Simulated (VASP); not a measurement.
# How the atoms of MoSe₂ vibrate

MoSe₂, hexagonal, space group P6₃/mmc (No. 194). The arrows show how the atoms move in two of the vibrations at the zone centre; half a period later all arrows turn round. Modes computed with PBEsol in VASP (9 × 9 × 2 k-points), at the computed lattice constants.

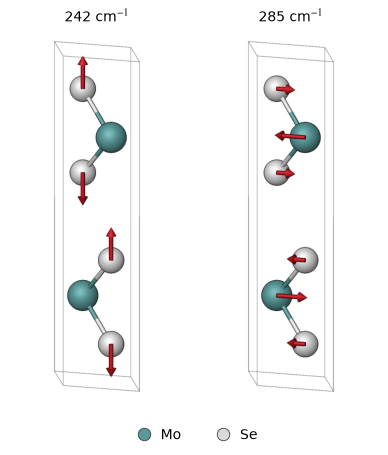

- The mode at 242 cm⁻¹: the Mo atoms stay at rest and the Se atoms move.
- The mode at 285 cm⁻¹ is twofold, so the motion can also point elsewhere; in it Mo has 62 % of the kinetic energy.

Its layers are held together partly by dispersion forces, which PBEsol leaves out, so spacings and soft modes between them are uncertain.

Run time: 3.1 min on 8 MPI ranks of AMD EPYC 7R43 (Zen 3), shared host (VASP, finite displacements, PBEsol, MoSe2, 6 atoms, k-mesh 9×9×2, cutoff 450 eV).
